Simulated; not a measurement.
# Single-point calculation, with input and output: CoSi

CoSi (8 atoms in the cell), computed with DFT PBE, scalar-relativistic, plane waves, PAW; levels and slopes on a dense k mesh at the converged density, no spin polarisation.

The structure derives from an entry of the Crystallography Open Database. Figures and captions count atoms from 1; the log counts them from 0 in places.

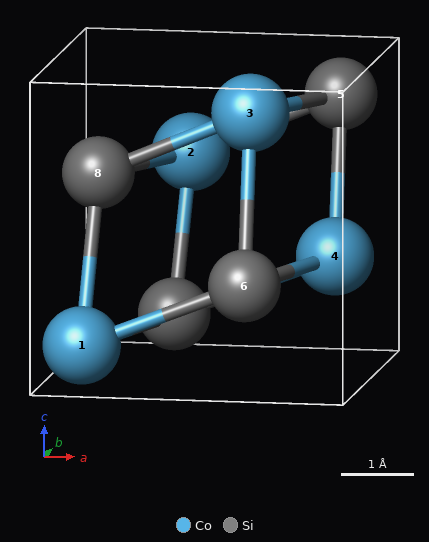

*The structure as given in the input (ball-and-stick view of the cell of the calculation, seen slightly off an axis; atoms are numbered from 1 in the order of the input).*

Near neighbours in the crystal (not all of them lie inside the picture): Co has 7 Si at 2.28 to 2.47 Å; Si has 7 Co at 2.28 to 2.47 Å.

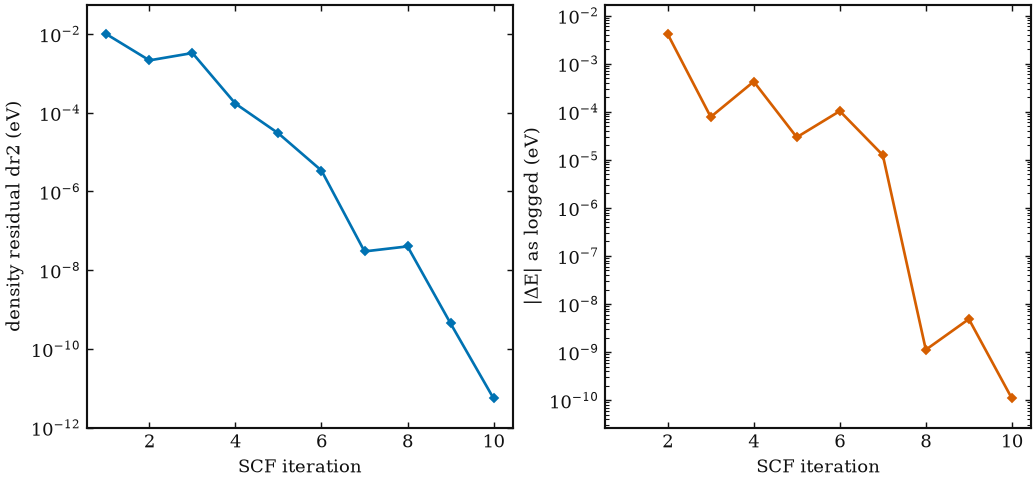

*Convergence of the self-consistent field: density residual dr2 and size of the energy change against the SCF iteration.*

The residual falls almost steadily, with no more than small rises.

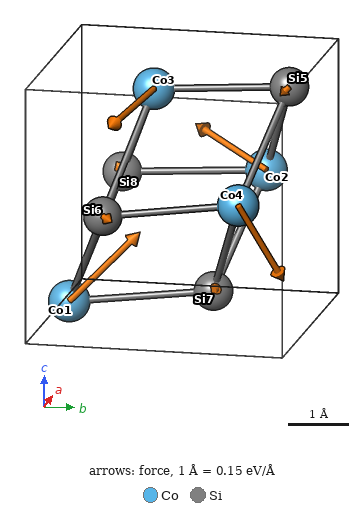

*Forces on the atoms as orange arrows (ball-and-stick view of the cell of the calculation, seen at an oblique angle; atoms are numbered from 1 in the order of the input).*

The largest act on all 4 Co atoms (0.26 eV/Å). The geometry is not a stationary point of this energy.

The input that produced these results follows, with the program's output.

**Input file**
```yaml
crystal:
  lattice:
    - [4.438, 0.0, 0.0]
    - [0.0, 4.438, 0.0]
    - [0.0, 0.0, 4.438]
  atoms:
    - { symbol: Co, position: [0.14, 0.14, 0.14] }
    - { symbol: Co, position: [0.36, 0.86, 0.64] }
    - { symbol: Co, position: [0.64, 0.36, 0.86] }
    - { symbol: Co, position: [0.86, 0.64, 0.36] }
    - { symbol: Si, position: [0.843, 0.843, 0.843] }
    - { symbol: Si, position: [0.657, 0.157, 0.343] }
    - { symbol: Si, position: [0.343, 0.657, 0.157] }
    - { symbol: Si, position: [0.157, 0.343, 0.657] }
basis:
  ecutwfc: 420
kpoints:
  mp_grid: { grid: [10, 10, 10] }
hamiltonian:
  xc: pbe
scf:
  occupations: { method: gaussian, width: 0.05 }
output:
  forces: true
  eigenvalues: true
  eigenstates:
    nscf_kmesh: { grid: [30, 30, 30] }
    top_band: c6
    de_dk: true
    localisation: true
  stress: true
checkpoint:
  write: ck
  compress: false
  write_wavefunctions: false
  write_every: 100000
```

Command:
```bash
dft run input.yaml --threads 2 --pin off --max-ram 5120MiB --backend cpu --events-out ev --progress --plain --runs-dir out
```

**Output**
```
Engine: dft, x86_64-unknown-linux-gnu
Pseudopotentials: kind: paw
Pseudopotential: Co, paw, valence charge 17, recommended cutoff 420 eV (normal), Co.paw
Pseudopotential: Si, paw, valence charge 4, recommended cutoff 420 eV (normal), Si.paw
Functional definition: PBE
  parameter kappa = 0.804
  parameter beta = 0.06672455060314922
  exchange = pbe_x(kappa = kappa, mu = beta*pi^2/3)
  correlation = pbe_c(beta = beta)
Crystal: 8 atoms, lattice volume = 87.410 Å³
Basis set: ecut = 420 eV, 1743 PW (Γ), exchange–correlation on 60×60×60 points (8 copies of the dense FFT grid, shifted against one another)
Bands: 51, of which v1, the nominal top of the filled ones, is band 42 counted from 1 (41 counted from 0)
Symmetry: 12 space group operations
Space group: P213 (ITA 198), of the structure as read, at distance tolerance 4.4e-5 Å
k-points: 76 of 1000 (time reversal used)
Non-local potential: Co, projectors of the file, l = 0: 3, l = 1: 2, l = 2: 3, l = 3: 1
Non-local potential: Si, projectors of the file, l = 0: 2, l = 1: 2, l = 2: 2
PAW form: soft (Blöchl's): semilocal exchange-correlation on the pseudo side does not see the compensation charge
PAW one-centre angular grid: Co, 590 points (default); XC on 64 Gauss nodes
PAW one-centre angular grid: Si, 110 points (default); XC on 64 Gauss nodes
Initial density: superposition of atomic densities (neutral atoms: chi_scale 0, normalization atom), corrected by the library's trained network
Initial wavefunctions: pseudopotential atomic-orbital guess
Functional: x = pbe(κ = 0.804, μ = 0.2195149727645171), c = pbe(β = 0.06672455060314922)
SCF iter   1: F=—  HF=-23052.674101 eV  |F-HF|=—  |Δ(HF+E_count)|=         —  Δρ=7.48e-3  dr2=9.93e-3  ethr=1.77e-3  ⟨swp⟩=6.6  Hψ=15056  notcnv=0  defer=15
preconditioner: auto → Resta (q_TF=auto, 2.710 Å⁻¹)  ε∞=19.5  [insulator: Δε(μ)=0.075 eV  Ē_g=6.659 eV  σ=0.050 eV  W_gap=0.53  n_scr=26 (ndim 8)  ℏωp=28.6 eV  f_vac=0.000  D(μ)=1.23/eV (n_scr^D=6)  ε∞_Penn≈19.5]
SCF iter   2: F=—  HF=-23052.669997 eV  |F-HF|=—  |Δ(HF+E_count)|=   4.10e-3  Δρ=3.06e-3  dr2=2.14e-3  ethr=1.18e-5  ⟨swp⟩=2.0  Hψ=6218  notcnv=0  defer=80
preconditioner: auto → Kerker (q_TF=auto, 2.710 Å⁻¹)  [metal: Δε(μ)=0.062 eV  Ē_g=6.659 eV  σ=0.050 eV  W_gap=0.47  n_scr=26 (ndim 8)  ℏωp=28.6 eV  f_vac=0.000  D(μ)=1.30/eV (n_scr^D=6)]
SCF iter   3: F=—  HF=-23052.670075 eV  |F-HF|=—  |Δ(HF+E_count)|=   7.77e-5  Δρ=2.49e-3  dr2=3.29e-3  ethr=2.55e-6  ⟨swp⟩=2.8  Hψ=6843  notcnv=0  defer=80
SCF iter   4: F=—  HF=-23052.669652 eV  |F-HF|=—  |Δ(HF+E_count)|=   4.23e-4  Δρ=6.63e-4  dr2=1.70e-4  ethr=2.55e-6  ⟨swp⟩=2.0  Hψ=4932  notcnv=0  defer=80
SCF iter   5: F=—  HF=-23052.669681 eV  |F-HF|=—  |Δ(HF+E_count)|=   2.94e-5  Δρ=2.36e-4  dr2=2.98e-5  ethr=2.02e-7  ⟨swp⟩=2.0  Hψ=5036  notcnv=0  defer=80
SCF iter   6: F=—  HF=-23052.669578 eV  |F-HF|=—  |Δ(HF+E_count)|=   1.03e-4  Δρ=7.63e-5  dr2=3.39e-6  ethr=3.55e-8  ⟨swp⟩=2.1  Hψ=5375  notcnv=0  defer=80
SCF iter   7: F=—  HF=-23052.669591 eV  |F-HF|=—  |Δ(HF+E_count)|=   1.25e-5  Δρ=6.02e-6  dr2=2.99e-8  ethr=4.03e-9  ⟨swp⟩=2.3  Hψ=4835  notcnv=0  defer=80
SCF iter   8: F=—  HF=-23052.669591 eV  |F-HF|=—  |Δ(HF+E_count)|=   1.12e-9  Δρ=8.27e-6  dr2=4.01e-8  ethr=3.56e-11  ⟨swp⟩=2.0  Hψ=6834  notcnv=0  defer=80
SCF iter   9: F=—  HF=-23052.669591 eV  |F-HF|=—  |Δ(HF+E_count)|=   4.87e-9  Δρ=8.47e-7  dr2=4.43e-10  ethr=3.56e-11  ⟨swp⟩=2.0  Hψ=4656  notcnv=0  defer=80
SCF iter  10: F=-23052.669591 eV  HF=-23052.669591 eV  |F-HF|=1.09e-11  |Δ(HF+E_count)|=  1.09e-10  Δρ=9.58e-8  dr2=5.50e-12  ethr=1.00e-12  ⟨swp⟩=9.8  Hψ=22858  notcnv=0
SCF 1 converged in 10 iterations: F = -23052.669591 eV  dr2 = 5.50e-12
  greatest PAW one-centre occupation: 1.000 electrons in one spin orbital (limit 2), on the Co atom at site 3 (counted from 0), in its partial waves of l = 1
NSCF: frozen V_eff on 1376 k-points
SCF converged after 10 iterations
Free energy (F): -23052.669591 eV
Harris-Foulkes:  -23052.669591 eV  (|F-HF|=1.09e-11)
Internal energy: -23052.667913 eV  (E = F + TS)
E sigma→0 (E₀):  -23052.668752 eV
Entropy (-TS):   -0.001678 eV (-0.210 meV/atom)
Fermi energy:    16.609018 eV
--- Per-component energies (eV) ---
  E_band       = -953.298802
  E_kinetic    = 2009.778901
  E_local      = -14252.530034  (includes V_loc(G=0)·N_el)
  E_nonlocal   = 1921.600420
  E_hartree    = 6185.644412
  E_xc         = -869.369937
  E_vxc        = -1025.151762  (∫ρ·V_xc dr)
  E_paw        = -8118.639257  (= ΣΔE_a)
  E_vpaw       = -1978.285532  (= ΣTr[D̂ρ^β])
  E_aug_tail   = 0.000384  (compensation charges beyond the density's cutoff)
  E_ewald      = -9929.152802
  E_smearing   = -0.001678  (= −TS)
  E_closure    = -0.000000  (closes the sum)
  Σ components = -23052.669591   (vs F -23052.669591, Δ=0.00e0)
--- Forces (eV/Å), atoms counted from 1 ---
  atom   1  Co     0.15259720     0.15259720     0.15259720
  atom   2  Co    -0.15259720    -0.15259720     0.15259720
  atom   3  Co     0.15259720    -0.15259720    -0.15259720
  atom   4  Co    -0.15259720     0.15259720    -0.15259720
  atom   5  Si    -0.02133656    -0.02133656    -0.02133656
  atom   6  Si     0.02133656     0.02133656    -0.02133656
  atom   7  Si    -0.02133656     0.02133656     0.02133656
  atom   8  Si     0.02133656    -0.02133656     0.02133656
  max |Σ_I F_I| component: 2.01e-16 eV/Å
--- Stress (GPa, compression-positive) ---
       -0.295238      -0.000000       0.000000
       -0.000000      -0.295238      -0.000000
        0.000000       0.000000      -0.295238
  P = ⅓ Tr σ = -0.2952 GPa (-2.952 kbar)
--- Band table (eV; the first three rows and the last of 76) ---
  k-point 0: bands = ["-78.2206", "-78.2089", "-78.2089", "-78.2089", "-41.6005", "-41.6005", "-41.6005", "-41.5589", "-41.5323", "-41.5323", "-41.5323", "-41.4952", "-41.4952", "-41.4798", "-41.4798", "-41.4798", "2.9258", "8.4201", "8.4201", "8.4201", "11.1153", "11.1153", "11.1153", "12.8426", "12.8426", "12.8426", "13.3946", "13.5051", "13.5051", "13.8307", "13.8307", "13.8307", "14.2633", "14.2633", "14.2633", "15.7059", "15.7059", "15.7059", "15.8411", "15.8411", "16.6060", "16.6060", "16.6060", "19.0794", "19.0794", "19.0794", "19.5386", "19.5386", "20.1440", "20.1440", "20.1440"]
  k-point 1: bands = ["-78.2203", "-78.2099", "-78.2088", "-78.2081", "-41.6037", "-41.6009", "-41.5964", "-41.5596", "-41.5372", "-41.5332", "-41.5263", "-41.4950", "-41.4942", "-41.4810", "-41.4806", "-41.4792", "3.0003", "7.8036", "8.4671", "8.8900", "10.7374", "11.1617", "11.6017", "12.3534", "12.6641", "13.3052", "13.3472", "13.5117", "13.6102", "13.8054", "13.8479", "13.8496", "14.1568", "14.2543", "14.4351", "15.6108", "15.6218", "15.8232", "15.8403", "15.8412", "16.4514", "16.5782", "16.8230", "18.6827", "18.8291", "19.1679", "19.1897", "19.7325", "20.2758", "20.3352", "20.4050"]
  k-point 2: bands = ["-78.2197", "-78.2112", "-78.2086", "-78.2077", "-41.6058", "-41.6019", "-41.5915", "-41.5618", "-41.5408", "-41.5356", "-41.5197", "-41.4944", "-41.4917", "-41.4827", "-41.4824", "-41.4790", "3.2223", "7.0485", "8.6061", "9.2736", "10.5255", "11.2808", "11.8067", "12.1765", "12.3196", "13.1398", "13.5627", "13.6143", "13.7750", "13.8036", "13.8667", "13.8882", "14.2020", "14.2137", "14.5755", "15.4180", "15.5539", "15.7706", "15.8439", "15.9460", "16.3308", "16.4972", "17.1701", "18.3555", "18.4525", "18.7153", "18.9674", "19.9977", "20.5020", "20.5321", "21.0033"]
  k-point 75: bands = ["-78.2118", "-78.2118", "-78.2118", "-78.2118", "-41.5937", "-41.5937", "-41.5937", "-41.5937", "-41.5244", "-41.5244", "-41.5244", "-41.5244", "-41.4791", "-41.4791", "-41.4791", "-41.4791", "7.1549", "7.1549", "7.1549", "7.1549", "9.6517", "9.6517", "9.6517", "9.6517", "13.5857", "13.5857", "13.5857", "13.5857", "13.7486", "13.7486", "13.7486", "13.7486", "15.2671", "15.2671", "15.2671", "15.2671", "15.3910", "15.3910", "15.3910", "15.3910", "16.4055", "16.4055", "16.4055", "16.4055", "21.9255", "21.9255", "21.9255", "21.9255", "22.2998", "22.2998", "22.2998"]
--- Fermi surface from the table of eigenstates, both spin states counted (twice the sheets' area in a run without spin) ---
  How far the three rows differ hints at the mesh's error and does not bound it.
  reading                E - E_F (eV)   area (Å⁻²)  resistivity times mean free path along x, y, z (Ω·m²), under one mean free path over the surface
  by tetrahedra               -0.0132        3.053  1.0012e-14  1.0012e-14  1.0012e-14
  by the states' slopes       -0.0121        3.234  9.4537e-15  9.4537e-15  9.4537e-15
  on every second point       -0.0153        2.814  1.0866e-14  1.0866e-14  1.0866e-14
```

**Key numbers**

```tsv
quantity	value
outcome	converged
space group (tolerance 0.01 Å)	P2₁3 (198)
electrons treated	84
free energy	−23052.6696 eV
Fermi energy	16.609 eV
pressure	−0.30 GPa
largest force (length of the vector)	0.264 eV/Å
hardware	2 threads of Intel Xeon (Granite Rapids), 32 GiB of memory available, shared host
wall time	2.2 min (CPU time 4.4 min)
peak memory	2.4 GiB
```

**Remarks**

The run has no spin polarisation, so a magnetic state may lie lower.
